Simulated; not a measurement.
# TiPd, mode at q = (0.25, 0.25, 0.25) of 86.6i cm⁻¹, pattern of space group no. 166: energy from the parent against largest atomic shift, fitted and tested on a withheld row

System: TiPd, mode at q = (0.25, 0.25, 0.25) of 86.6i cm⁻¹, pattern of space group no. 166, 4 Ti and 4 Pd in the cell. Cell as run: a = 4.429, b = 4.429, c = 7.672 Å, angles 73.2, 73.2, 60.0°, 8 atoms. From the study “TiPd (Pm-3m): following an unstable mode”.

Method: DFT PBEsol, scalar-relativistic, plane waves, PAW; PAW set soft_1. Settings shared by all rows: cutoff 420 eV, Methfessel-Paxton occupations, smearing width 0.2 eV. Each path keeps the symmetry of its pattern, so a lower phase may lie along a pattern not tried. An optical mode within 15 cm⁻¹ of zero is at the mercy of small errors in the force constants, and even its sign is uncertain. A phonon run warned that its eigensolver left some bands unconverged in a pass.

Results; the value marked ? is withheld:

| largest atomic shift (Å) | energy from the parent (meV/atom) |
| --- | --- |
| 0 | 0.00 |
| 0.04 | -1.37 |
| 0.08 | ? |
| 0.14 | -10.28 |
| 0.22 | -6.74 |
| 0.32 | 27.81 |

Choose a law, fit it, and give the withheld energy from the parent (largest atomic shift = 0.08 Å).

**Law.** Measured from the parent, where it is zero, the energy is expanded in even powers of the amplitude, as for a mode whose two signs are alike. In symbols, E = c2 u² + c4 u⁴ + c6 u⁶, with energy from the parent in meV/atom.

**Fit.** Least squares on 4 rows gives c2 = -853.661, c4 = 18142.6 and c6 = -69862.4.

| largest atomic shift (Å) | computed | fit | computed − fit |
| --- | --- | --- | --- |
| 0.04 | -1.37 | -1.320 | -0.050 |
| 0.14 | -10.28 | -10.288 | 0.008 |
| 0.22 | -6.74 | -6.738 | -0.002 |
| 0.32 | 27.81 | 27.810 | 0.000 |

The quadratic term is negative, so the parent is unstable along this mode; the fit's minimum lies at u = 0.168 Å, 11.2 meV/atom down.

**Prediction.** At largest atomic shift = 0.08 Å the law predicts -4.739 meV/atom. The computed value is -4.91 meV/atom, 0.171 below the prediction. The row lies between fitted rows, so this is an interpolation.

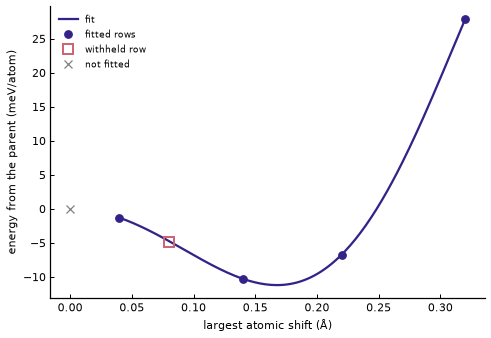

The rows, the fitted law and the withheld row.

Wall times in the study that this comes from, which may hold more runs than are used here (PBEsol, TiPd, cutoff 420 eV), all on 4 threads of Arm Neoverse V1, shared host:

| run | atoms | k-mesh | q-mesh | runs | wall time |
| --- | --- | --- | --- | --- | --- |
| SCF | 2 | 6×6×6 | – | 1 | 0.55 s |
| cell relaxation | 2 | 14×14×14 | – | 1 | 7.5 s |
| cell relaxation | 2 | 16×16×16 | – | 1 | 6.2 s |
| DFPT phonons | 2 | 16×16×16 | – | 1 | 23 s |
| DFPT phonons | 2 | 16×16×16 | 4×4×4 | 3 | 11 min each |
| SCF | 2 | 16×16×16 | – | 2 | 2.1 to 2.4 s each |
| SCF | 8 | 10×10×10 | – | 6 | 21 to 25 s each |

[Hosts, paths, dates, database ids (printed as entryN), source tags and the programs' standing remarks are cut or masked in the printed files.]
